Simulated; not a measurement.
## BN (F-43m): energy less the reference against strain, fitted and tested on a withheld row

System: BN (F-43m), 1 B and 1 N in the cell. From the study “BN (F-43m) under uniaxial strain along [110]”.

Method: DFT LDA, scalar-relativistic, plane waves, PAW; PAW set soft_1. Settings shared by all rows: cutoff 420 eV. The PAW files were made for PBE; the program adapts parts of them to the functional of the run, but their partial waves stay those of PBE, an approximation that was not tested in this session. Only the zone centre was solved, so an instability at another wavevector cannot show here.

Stress is positive in compression; energies are extrapolated to zero smearing, and E0 is that at rest; the edges not held and the atoms are relaxed in each cell.

The table, with one value held back:

| strain (%) | energy less the reference (meV/atom) |
| --- | --- |
| -4 | 29.31 |
| -3 | 16.14 |
| -2 | 7.01 |
| -1 | ? |
| 0 | 0.00 |
| 1 | 1.64 |
| 2 | 6.42 |
| 3 | 14.13 |
| 4 | 24.56 |

**Question.** Fit the rows given and predict the energy less the reference at strain = -1 %.

**Law.** Counted from rest, the energy starts with the square of the strain, and a cubic term holds the first anharmonic part. In symbols, E = c2 x² + c3 x³, x in %, with energy less the reference in meV/atom.

**Fit.** Least squares on 7 rows gives c2 = 1.6828 and c3 = -0.037124.

| strain (%) | computed | fit | computed − fit |
| --- | --- | --- | --- |
| -4 | 29.31 | 29.301 | 0.009 |
| -3 | 16.14 | 16.148 | -0.008 |
| -2 | 7.01 | 7.028 | -0.018 |
| 1 | 1.64 | 1.646 | -0.006 |
| 2 | 6.42 | 6.434 | -0.014 |
| 3 | 14.13 | 14.143 | -0.013 |
| 4 | 24.56 | 24.549 | 0.011 |

The cubic term is negative, so stretching costs less than compression of the same size.

**Prediction.** At strain = -1 % the law predicts 1.720 meV/atom. The computed value is 1.70 meV/atom, 0.020 below the prediction. The row lies between fitted rows, so this is an interpolation. The miss is 1.7 times the rms residual of the fit, 0.012.

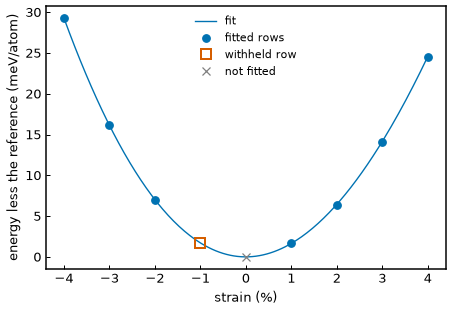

The rows, the fitted law and the withheld row.

Measured cost of this study's runs, whether or not they are used above (LDA, BN, 2 atoms, cutoff 420 eV), all on 4 threads of Arm Neoverse V1, shared host:

| run | k-mesh | runs | wall time |
| --- | --- | --- | --- |
| cell relaxation | 10×10×10 | 1 | 1.3 s |
| cell relaxation | 12×12×12 | 10 | 0.9 to 9.6 s each |
| DFPT phonons | 12×12×12 | 9 | 4 to 19 s each |

[Hosts, paths, dates, database ids (printed as entryN), source tags and the programs' standing remarks are cut or masked in the printed files.]
